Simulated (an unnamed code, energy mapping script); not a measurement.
# MnS (Browneite): energy mapping under PBE0

Wanted: the magnetic order of MnS (Browneite), its couplings and an estimate of its ordering temperature, by PBE0.

Program: the unnamed code. Level of theory: PBE0; plane waves, collinear spin, no spin–orbit coupling. Results are calculated unless marked as measured.

## 1. Starting point

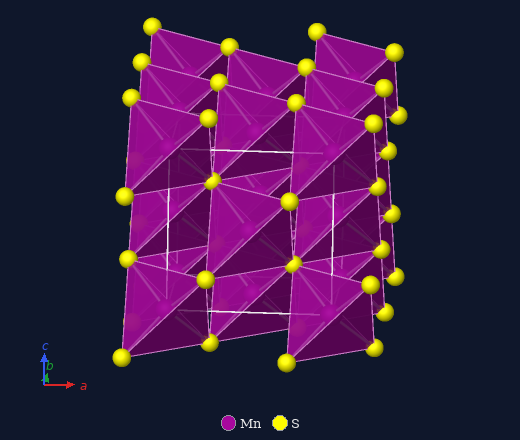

The starting structure, seen slightly off an axis (manganese purple, sulfur yellow). 1×2×1 cells are drawn. This picture shows the conventional cell, with its axes. Some periodic images of atoms are drawn too.

Coordinates:

```cif
data_structure
_symmetry_space_group_name_H-M 'F-43m'
_symmetry_Int_Tables_number 216
_cell_length_a 5.6000
_cell_length_b 5.6000
_cell_length_c 5.6000
_cell_angle_alpha 90.000
_cell_angle_beta 90.000
_cell_angle_gamma 90.000
_cell_volume 175.62
loop_
_atom_site_label
_atom_site_type_symbol
_atom_site_symmetry_multiplicity
_atom_site_Wyckoff_symbol
_atom_site_fract_x
_atom_site_fract_y
_atom_site_fract_z
_atom_site_occupancy
Mn1 Mn 4 a 0.00000 0.00000 0.00000 1
S1 S 4 d 0.25000 0.25000 0.75000 1
```

A hybrid functional removes part of the self-interaction of all shells with no element-specific parameter, at many times the cost.

## 2. Order 1: parallel, cell A of 4 atoms

Each cell gets its own parallel run on the same mesh, so that most of the mesh error cancels in the differences.

Input file input.yaml:

```yaml
crystal:
  lattice:
    - [0.0, -2.8, -2.8]
    - [0.0, 2.8, -2.8]
    - [5.6, 0.0, 0.0]
  atoms:
    - { symbol: Mn, position: [0.5, 0.5, 0.5], spin: 4.5 }
    - { symbol: Mn, position: [0.0, 0.0, 0.0], spin: 4.5 }
    - { symbol: S, position: [0.0, 0.5, 0.75] }
    - { symbol: S, position: [0.5, 0.0, 0.25] }
magnetization:
  spin_polarized: true
kpoints:
  mp_grid: { grid: [6, 6, 4] }
hamiltonian:
  xc: pbe0
scf:
  occupations: { method: fermi_dirac, width: 0.05 }
output:
  eigenvalues: true
```

Launch:

```
dft run input.yaml --threads 4 --pin off --max-ram 8192MiB --backend cpu --events-out ev --progress --plain --runs-dir out
```

Numbers of over 12 decimals in the logs are rounded to 6 here.

What it wrote:

```text
Engine: dft, aarch64-unknown-linux-gnu
Pseudopotentials: kind: paw
Pseudopotential: Mn, paw, valence charge 15, recommended cutoff 420 eV (normal), Mn.paw
Pseudopotential: S, paw, valence charge 6, recommended cutoff 420 eV (normal), S.paw
Functional definition: PBE0
  parameter a = 0.25
  parameter kappa = 0.804
  parameter beta = 0.066725
  exchange = (1 - a)*pbe_x(kappa = kappa, mu = beta*pi^2/3) + a*exact_x
  correlation = pbe_c(beta = beta)
Crystal: 4 atoms, lattice volume = 87.808 Å³
Basis set: ecut = 420 eV, 1715 PW (Γ)
Bands: 31, of which v1, the nominal top of the filled ones, is band 21 counted from 1 (20 counted from 0)
Symmetry: 16 space group operations
Space group: F-43m (ITA 216), of the structure as read, at distance tolerance 4.4e-5 Å
Magnetic group: BNS 216.74 (UNI 1576), of the structure as read, at distance tolerance 4.4e-5 Å
k-points: 30 of 144 (time reversal used)
Non-local potential: Mn, projectors of the file, l = 0: 3, l = 1: 2, l = 2: 3, l = 3: 1
Non-local potential: S, projectors of the file, l = 0: 2, l = 1: 2, l = 2: 2
PAW form: soft (Blöchl's): semilocal exchange-correlation on the pseudo side does not see the compensation charge
PAW frozen core: Mn, regenerated for the run's functional, and the local potential with it (the file was generated under x = pbe(κ = 0.804, μ = 0.219515), c = pbe(β = 0.066725))
PAW frozen core: S, regenerated for the run's functional, and the local potential with it (the file was generated under x = pbe(κ = 0.804, μ = 0.219515), c = pbe(β = 0.066725))
PAW one-centre angular grid: Mn, 590 points (default); XC on 64 Gauss nodes
PAW one-centre angular grid: S, 110 points (default); XC on 64 Gauss nodes
Initial density: superposition of atomic densities (chi_scale 0.1, normalization cell, long waves kept (reshape's long-wave potential 0.00 eV rms))
Starting moments: Σ|m| = 9 μB on 2 of 4 sites
Initial wavefunctions: pseudopotential atomic-orbital guess
Functional: x = pbe(κ = 0.804, μ = 0.219515), c = pbe(β = 0.066725), warm-up for x = 0.75 pbe(κ = 0.804, μ = 0.219515) + 0.25 exact, c = pbe(β = 0.066725)
iter 1 solved again at ethr=3.43e-2 eV; its pass at ethr=1.00e-1 eV (dr2=1.44e1 eV) is discarded
SCF iter   1: F=—  HF=-9604.957120 eV  |F-HF|=—  |Δ(HF+E_count)|=         —  Δρ=8.48e-2 (↑4.10e-2 ↓8.48e-2)  dr2=1.41e1  dr2_m=4.74e-1  M=8.360 μB ∫|m|=8.360 μB  β_m=0.30  ethr=3.43e-2  ⟨swp⟩=2.1  Hψ=9094  notcnv=0
preconditioner: auto → Kerker (q_TF=auto, 2.413 Å⁻¹)  [metal: Δε(μ)=0.010 eV  Ē_g=8.057 eV  σ=0.050 eV  W_gap=0.05  n_scr=20 (ndim 8)  ℏωp=20.2 eV  f_vac=0.000  D(μ)=9.17/eV (n_scr^D=122)]
spin=Collinear: Kerker preconditioning applied to the charge; magnetization (m = ρ↑ − ρ↓) channel mixes plain (no charge-response kernel on spin).
iter 2 solved again at ethr=2.29e-3 eV; its pass at ethr=3.36e-2 eV (dr2=9.62e-1 eV) is discarded
SCF iter   2: F=—  HF=-9603.383124 eV  |F-HF|=—  |Δ(HF+E_count)|=    1.57e0  Δρ=1.95e-2 (↑1.95e-2 ↓1.55e-2)  dr2=7.62e-1  dr2_m=1.19e-1  M=9.507 μB ∫|m|=9.507 μB  β_m=1.00  ethr=2.29e-3  ⟨swp⟩=4.4  Hψ=8468  notcnv=0  defer=10
eigensolver tolerance schedule: the retry pair's looser diagonalisation over-reported the residual by 0.26 of it (diagonalisation noise at 0.29 of the residual, at the tolerance the schedule requests for it); recorded, not acted on — ethr = c·dr2/N_el stays at c = 1.0e-1
SCF iter   3: F=—  HF=-9603.612782 eV  |F-HF|=—  |Δ(HF+E_count)|=   2.30e-1  Δρ=1.21e-2 (↑1.21e-2 ↓8.89e-3)  dr2=4.18e-1  dr2_m=2.22e-2  M=9.753 μB ∫|m|=9.753 μB  β_m=1.00  ethr=1.81e-3  ⟨swp⟩=2.9  Hψ=4001  notcnv=0  defer=4
SCF iter   4: F=—  HF=-9603.615569 eV  |F-HF|=—  |Δ(HF+E_count)|=   2.79e-3  Δρ=4.85e-3 (↑4.85e-3 ↓3.50e-3)  dr2=2.79e-2  dr2_m=1.28e-3  M=9.754 μB ∫|m|=9.754 μB  β_m=0.30  ethr=9.95e-4  ⟨swp⟩=4.0  Hψ=5280  notcnv=0  defer=11
Mixer restart at iter 4: flushing history
spin-set hold released at iteration 4 (site moments contracting): the magnetisation degrees of freedom join the quasi-Newton model from the next iteration; the mixer history was flushed
SCF iter   5: F=—  HF=-9603.644581 eV  |F-HF|=—  |Δ(HF+E_count)|=   2.90e-2  Δρ=3.98e-3 (↑3.98e-3 ↓3.12e-3)  dr2=2.57e-2  dr2_m=9.19e-4  M=9.780 μB ∫|m|=9.780 μB  β_m=0.61  ethr=6.65e-5  ⟨swp⟩=4.0  Hψ=4745  notcnv=0  defer=15
SCF iter   6: F=—  HF=-9603.689161 eV  |F-HF|=—  |Δ(HF+E_count)|=   4.46e-2  Δρ=3.08e-3 (↑3.08e-3 ↓1.24e-3)  dr2=9.11e-3  dr2_m=1.02e-3  M=9.821 μB ∫|m|=9.821 μB  β_m=0.54  ethr=6.12e-5  ⟨swp⟩=4.2  Hψ=5035  notcnv=0  defer=10
SCF iter   7: F=—  HF=-9603.689646 eV  |F-HF|=—  |Δ(HF+E_count)|=   4.85e-4  Δρ=9.57e-4 (↑9.57e-4 ↓5.29e-4)  dr2=1.27e-3  dr2_m=2.04e-4  M=9.834 μB ∫|m|=9.834 μB  β_m=0.77  ethr=2.17e-5  ⟨swp⟩=3.1  Hψ=4561  notcnv=0  defer=3
[...]
SCF 1 converged in 14 iterations: F = -9603.692088 eV  dr2 = 1.39e-10
  greatest PAW one-centre occupation: 1.003 electrons in one spin orbital (limit 2), on the Mn atom at site 1 (counted from 0), in its partial waves of l = 1
Initial density: handed on by an earlier stage of this run
Starting moments: Σ|m| = 9 μB on 2 of 4 sites; this step starts from the density that it was given
Initial wavefunctions: those handed on with the density
Functional: x = 0.75 pbe(κ = 0.804, μ = 0.219515) + 0.25 exact, c = pbe(β = 0.066725)
Frozen-core exchange: fock
[...]
preconditioner: auto → none  [insulator: Δε(μ)=1.628 eV  Ē_g=11.628 eV  σ=0.050 eV  W_gap=1.00  n_scr=20 (ndim 8)  ℏωp=20.2 eV  f_vac=0.035  D(μ)=0.00/eV (n_scr^D=0)]
[...]
SCF 2 converged in 7 iterations: F = -9606.357554 eV  dr2 = 1.05e-8
  greatest PAW one-centre occupation: 1.005 electrons in one spin orbital (limit 2), on the Mn atom at site 1 (counted from 0), in its partial waves of l = 1
hybrid outer 1: dexx = +9.419e-2 eV, tail = 8.76e-2 eV
Frozen-core exchange: fock
[...]
preconditioner: auto → none  [insulator: Δε(μ)=2.438 eV  Ē_g=11.736 eV  σ=0.050 eV  W_gap=1.00  n_scr=20 (ndim 8)  ℏωp=20.2 eV  f_vac=0.045  D(μ)=0.00/eV (n_scr^D=0)]
[...]
SCF 3 stopped early in 4 iterations: F = -9606.472450 eV  dr2 = 2.10e-4
hybrid outer 2: dexx = +5.765e-3 eV, tail = 1.68e-3 eV, Δε = 5.48e-1 eV (about 1.09e-1 eV left of the loop's levels)
Frozen-core exchange: fock
[...]
preconditioner: auto → none  [insulator: Δε(μ)=2.433 eV  Ē_g=11.755 eV  σ=0.050 eV  W_gap=1.00  n_scr=20 (ndim 8)  ℏωp=20.2 eV  f_vac=0.046  D(μ)=0.00/eV (n_scr^D=0)]
[...]
SCF iter   4: F=—  HF=-9606.472346 eV  |F-HF|=—  |Δ(HF+E_count)|=   2.41e-7  Δρ=6.83e-5 (↑6.83e-5 ↓1.42e-5)  dr2=2.16e-5  dr2_m=8.03e-7  M=10.000 μB ∫|m|=10.000 μB  β_m=0.47  ethr=1.43e-8  ⟨swp⟩=2.0  Hψ=3148  notcnv=0  defer=1
SCF iter   5: F=—  HF=-9606.472346 eV  |F-HF|=—  |Δ(HF+E_count)|=   3.28e-7  Δρ=5.14e-5 (↑5.14e-5 ↓1.50e-5)  dr2=1.99e-5  dr2_m=3.91e-7  M=10.000 μB ∫|m|=10.000 μB  β_m=0.28  ethr=1.11e-8  ⟨swp⟩=2.0  Hψ=3147  notcnv=0
SCF iter   6: F=—  HF=-9606.472345 eV  |F-HF|=—  |Δ(HF+E_count)|=   8.52e-7  Δρ=2.75e-5 (↑2.75e-5 ↓2.49e-5)  dr2=1.73e-5  dr2_m=3.51e-7  M=10.000 μB ∫|m|=10.000 μB  β_m=0.53  ethr=7.13e-9  ⟨swp⟩=3.0  Hψ=3585  notcnv=0  defer=2
SCF iter   7: F=—  HF=-9606.472740 eV  |F-HF|=—  |Δ(HF+E_count)|=   3.95e-4  Δρ=3.86e-5 (↑3.86e-5 ↓1.99e-5)  dr2=8.58e-7  dr2_m=6.34e-7  M=10.000 μB ∫|m|=10.000 μB  β_m=0.53  ethr=9.89e-10  ⟨swp⟩=4.9  Hψ=6816  notcnv=0
iter 8 solved again at ethr=2.70e-11 eV; its pass at ethr=9.89e-10 eV (dr2=1.13e-8 eV) is discarded
SCF iter   8: F=—  HF=-9606.472740 eV  |F-HF|=—  |Δ(HF+E_count)|=   1.47e-8  Δρ=8.00e-6 (↑6.12e-6 ↓8.00e-6)  dr2=2.66e-7  dr2_m=3.57e-8  M=10.000 μB ∫|m|=10.000 μB  β_m=0.72  ethr=2.70e-11  ⟨swp⟩=4.1  Hψ=8232  notcnv=0
SCF iter   9: F=—  HF=-9606.472740 eV  |F-HF|=—  |Δ(HF+E_count)|=   4.16e-8  Δρ=1.66e-6 (↑1.26e-6 ↓1.66e-6)  dr2=2.61e-7  dr2_m=1.35e-9  M=10.000 μB ∫|m|=10.000 μB  β_m=0.85  ethr=2.51e-11  ⟨swp⟩=3.8  Hψ=4066  notcnv=0
SCF iter  10: F=-9606.472741 eV  HF=-9606.472741 eV  |F-HF|=1.32e-8  |Δ(HF+E_count)|=   7.90e-7  Δρ=8.72e-6 (↑8.72e-6 ↓7.19e-6)  dr2=1.94e-8  dr2_m=4.92e-8  M=10.000 μB ∫|m|=10.000 μB  ethr=2.06e-12 (applied; sched 1.46e-12)  ⟨swp⟩=6.0  Hψ=7818  notcnv=0  defer=4
SCF 4 converged in 10 iterations: F = -9606.472741 eV  dr2 = 1.94e-8
hybrid outer 3: dexx = +2.745e-5 eV, tail = 2.54e-7 eV, magnetization grown 1.0109 times (not accepted), Δε = 1.63e-2 eV (about 6.20e-4 eV left of the loop's levels)
Frozen-core exchange: fock
SCF iter   1: F=—  HF=-9606.472741 eV  |F-HF|=—  |Δ(HF+E_count)|=         —  Δρ=1.03e-5 (↑1.03e-5 ↓8.71e-6)  dr2=6.18e-9  dr2_m=7.07e-8  M=10.000 μB ∫|m|=10.000 μB  β_m=0.30  ethr=3.03e-9  ⟨swp⟩=7.3  Hψ=4296  notcnv=0
preconditioner: auto → none  [insulator: Δε(μ)=2.433 eV  Ē_g=11.756 eV  σ=0.050 eV  W_gap=1.00  n_scr=20 (ndim 8)  ℏωp=20.2 eV  f_vac=0.046  D(μ)=0.00/eV (n_scr^D=0)]
SCF iter   2: F=-9606.472741 eV  HF=-9606.472741 eV  |F-HF|=2.11e-9  |Δ(HF+E_count)|=   2.67e-8  Δρ=1.81e-6 (↑1.69e-6 ↓1.81e-6)  dr2=2.37e-9  dr2_m=2.04e-9  M=10.000 μB ∫|m|=10.000 μB  ethr=1.30e-11  ⟨swp⟩=4.3  Hψ=5129  notcnv=0
SCF 5 converged in 2 iterations: F = -9606.472741 eV  dr2 = 2.37e-9
hybrid outer 4: dexx = +6.820e-9 eV, tail = 1.00e-8 eV, Δε = 2.17e-4 eV (about 9.13e-5 eV left of the loop's levels)
this state was not tested for a lower state beside it, because the functional holds exact exchange (a hybrid, or Hartree-Fock), whose exchange loop this test does not read (fock_operator); the stability check (scf.self_checks: high) cannot read this state: a pseudopotential is PAW: the check reads norm-conserving sets alone
hybrid SCF converged: 4 outer / 23 inner (+14 warm-up), last move |dexx| = 6.82e-9 eV, tail = 1.00e-8 eV
Magnetization: 10.0000 μB (26.0000 up, 16.0000 down)
Absolute magnetization: 10.0000 μB (∫|ρ↑−ρ↓|, with the PAW one-centre terms)
Spin contamination: 0.0228 ħ² per cell (⟨S²⟩ above its minimum at these occupations)
Per-site moments (μB) at R_I (Å): [(4.367526, 1.000259), (4.367526, 1.000259), (0.077327, 1.000259), (0.077327, 1.000259)]
Free energy (F): -9606.472741 eV
Frozen-core exchange: fock
Harris-Foulkes:  -9606.472741 eV  (|F-HF|=2.11e-9)
Internal energy: -9606.472741 eV  (E = F + TS)
E sigma→0 (E₀):  -9606.472741 eV
Fermi energy:    7.607982 eV
--- Per-component energies (eV) ---
  E_band       = -833.630705
  E_kinetic    = 811.173876
  E_local      = -5598.082355  (includes V_loc(G=0)·N_el)
  E_nonlocal   = 564.812964
  E_hartree    = 2300.066508
  E_xc         = -320.304990
  E_vxc        = -353.470022  (∫ρ·V_xc dr)
  E_exx        = -174.234109  (= α·E_x^exact, valence–valence)
  E_paw        = -3741.138581  (= ΣΔE_a)
  E_vpaw       = -509.729252  (= ΣTr[D̂ρ^β])
  E_aug_tail   = -0.000016  (compensation charges beyond the density's cutoff)
  E_ewald      = -3448.194329
  E_core_change = -0.571709  (= ΣΔE_core)
  E_smearing   = -0.000000  (= −TS)
  E_closure    = -0.000000  (closes the sum)
  Σ components = -9606.472741   (vs F -9606.472741, Δ=1.82e-12)
--- Band table (eV; the first three rows and the last of 60) ---
  k-point 0 ↑: bands = [... 17 lower, 1.7155, 1.8182, 1.8973, 2.6439, 3.6249, 3.6249, 6.3915, 6.3915, ... 6 higher]
  k-point 1 ↑: bands = [... 17 lower, 1.6687, 1.7416, 1.8702, 3.2961, 4.0423, 4.0423, 5.5873, 5.9441, ... 6 higher]
  k-point 2 ↑: bands = [... 17 lower, 1.5850, 1.8054, 1.8054, 4.4129, 4.4129, 4.9752, 4.9752, 4.9752, ... 6 higher]
  k-point 29 ↓: bands = [... 17 lower, 9.1064, 10.1395, 10.1395, 11.0723, 11.0723, 11.3822, 11.3822, 11.9707, ... 6 higher]
```

Run time: 69 s. Hardware: 4 threads of Arm Neoverse V2, shared host; peak memory 2.5 GiB; 4.2 min of CPU time.

In the SCF lines HF is the Harris–Foulkes energy and dr2 the Hartree energy of the density residual, in eV; the loop may stop once dr2 is under the threshold and the program's other checks hold. Hψ counts applications of the Hamiltonian.

Spin moment in the sphere by atom:

```tsv
atom	spin moment in the sphere (μB)
Mn1	4.37
Mn2	4.37
S3	0.08
S4	0.08
```

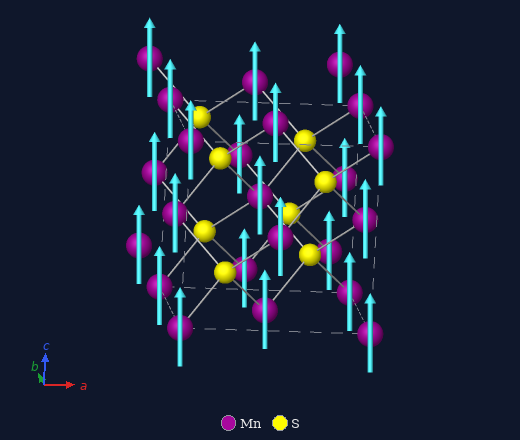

Spin moment in the sphere as arrows, the longest 4.37 μB. Up and down stand for the sign. Arrows give size and sign along the axis of quantisation, drawn up and down the page. Bonds to atoms that aren't drawn are left out. 1×2×1 conventional cells are drawn. Some periodic images of atoms are drawn too.

The run ends ferromagnetic.

## 3. Run 2 (compensated +−; cell A, 4 atoms)

This order reverses 8 of the 12 neighbours at 3.96 Å and 0 of the 6 neighbours at 5.60 Å, counted for an average magnetic atom.

Changes to input.yaml since step 2:

```diff
@@ -7,3 +7,3 @@
     - { symbol: Mn, position: [0.5, 0.5, 0.5], spin: 4.5 }
-    - { symbol: Mn, position: [0.0, 0.0, 0.0], spin: 4.5 }
+    - { symbol: Mn, position: [0.0, 0.0, 0.0], spin: -4.5 }
     - { symbol: S, position: [0.0, 0.5, 0.75] }
```

What it wrote:

```text
[...]
Crystal: 4 atoms, lattice volume = 87.808 Å³
Basis set: ecut = 420 eV, 1715 PW (Γ)
Bands: 31, of which v1, the nominal top of the filled ones, is band 21 counted from 1 (20 counted from 0)
Symmetry: 8 space group operations
[...]
k-points: 30 of 144 (time reversal used)
[...]
Starting moments: Σ|m| = 9 μB on 2 of 4 sites
Starting magnetic order: antiferromagnet; a translation exchanges its spin sublattices: spin-degenerate at every k-point
[...]
the translation (0.5, 0.5, 0.5) carries every atom to within crystal.symmetry.tolerance of an atom of its element with the starting moment reversed, but both spin channels are solved: under a hybrid functional one channel is solved only on norm-conserving pseudopotentials (hamiltonian.pseudopotentials.kind)
[...]
SCF iter  12: F=-9604.282866 eV  HF=-9604.282870 eV  |F-HF|=3.37e-6  |Δ(HF+E_count)|=   1.93e-4  Δρ=6.29e-5 (↑4.87e-5 ↓6.29e-5)  dr2=3.57e-6  dr2_m=1.49e-6  M=-0.000 μB ∫|m|=8.988 μB  ethr=4.15e-7  ⟨swp⟩=3.7  Hψ=3827  notcnv=0
SCF 1 stopped early in 12 iterations: F = -9604.282866 eV  dr2 = 3.57e-6
[...]
Frozen-core exchange: fock
SCF iter   1: F=—  HF=-9606.552651 eV  |F-HF|=—  |Δ(HF+E_count)|=         —  Δρ=1.55e-2 (↑1.55e-2 ↓1.55e-2)  dr2=8.97e-2  dr2_m=1.86e-1  M=0.000 μB ∫|m|=9.448 μB  β_m=0.30  ethr=8.49e-8  ⟨swp⟩=11.4  Hψ=12770  notcnv=0
[...]
SCF iter   5: F=-9606.741265 eV  HF=-9606.741282 eV  |F-HF|=1.66e-5  |Δ(HF+E_count)|=   1.27e-4  Δρ=7.86e-5 (↑7.75e-5 ↓7.86e-5)  dr2=2.16e-5  dr2_m=7.76e-7  M=0.000 μB ∫|m|=9.585 μB  ethr=8.49e-8  ⟨swp⟩=4.2  Hψ=4407  notcnv=0
SCF 2 stopped early in 5 iterations: F = -9606.741265 eV  dr2 = 2.16e-5
[...]
hybrid outer 1: dexx = +2.358e-1 eV, tail = 5.91e-4 eV
Frozen-core exchange: fock
SCF iter   1: F=—  HF=-9606.740286 eV  |F-HF|=—  |Δ(HF+E_count)|=         —  Δρ=1.32e-4 (↑1.32e-4 ↓1.31e-4)  dr2=1.96e-5  dr2_m=6.93e-6  M=0.000 μB ∫|m|=9.584 μB  β_m=0.30  ethr=7.04e-6  ⟨swp⟩=4.2  Hψ=4087  notcnv=0
[...]
SCF iter   6: F=-9606.740314 eV  HF=-9606.740314 eV  |F-HF|=1.24e-8  |Δ(HF+E_count)|=   3.70e-8  Δρ=2.63e-6 (↑2.63e-6 ↓1.76e-6)  dr2=1.65e-8  dr2_m=1.74e-9  M=0.000 μB ∫|m|=9.583 μB  ethr=2.89e-10  ⟨swp⟩=4.0  Hψ=4209  notcnv=0  defer=26
SCF 3 converged in 6 iterations: F = -9606.740314 eV  dr2 = 1.65e-8
[...]
Magnetization: 0.0000 μB (21.0000 up, 21.0000 down)
Absolute magnetization: 9.5838 μB (∫|ρ↑−ρ↓|, with the PAW one-centre terms)
[...]
Per-site moments (μB) at R_I (Å): [(4.290364, 1.000259), (-4.290365, 1.000259), (-6.772772501961897e-7, 1.000259), (-6.772772497303501e-7, 1.000259)]
Free energy (F): -9606.740313 eV
Frozen-core exchange: fock
[...]
Internal energy: -9606.740313 eV  (E = F + TS)
E sigma→0 (E₀):  -9606.740313 eV
Fermi energy:    7.315950 eV
[...]
--- Band table (eV; the first three rows and the last of 60) ---
  k-point 0 ↑: bands = [... 17 lower, 2.8873, 4.6869, 5.1493, 5.1493, 9.5084, 10.0713, 10.2507, 10.8627, ... 6 higher]
  k-point 1 ↑: bands = [... 17 lower, 2.9265, 4.4189, 5.1429, 5.1429, 9.9985, 10.2984, 10.7902, 10.8609, ... 6 higher]
  k-point 2 ↑: bands = [... 17 lower, 2.9653, 4.1933, 5.1369, 5.1369, 10.3198, 10.8592, 11.0475, 11.5210, ... 6 higher]
  k-point 29 ↓: bands = [... 17 lower, 2.7907, 2.9349, 2.9349, 3.4266, 9.9690, 9.9690, 10.7249, 11.0160, ... 6 higher]
```

It took 54 s on 4 threads; peak memory 2.5 GiB; 3.3 min of CPU time.

(Continued in part 2 of 2.)

[Logs and program files are shortened in this print: banners, set-up blocks, solver, clock and traceback lines can be left out without a mark of their own.]

[Logs are printed without paths, hosts, clocks, repeated set-up lines and the standing remarks that a program may print on its own settings, such as how far it seeks lower states.]

[Hosts, paths, dates, database ids (printed as entryN), source tags and the programs' standing remarks are cut or masked in the printed files.]

[Where a cell is said to come from a database of computed structures, the database is the Materials Project.]
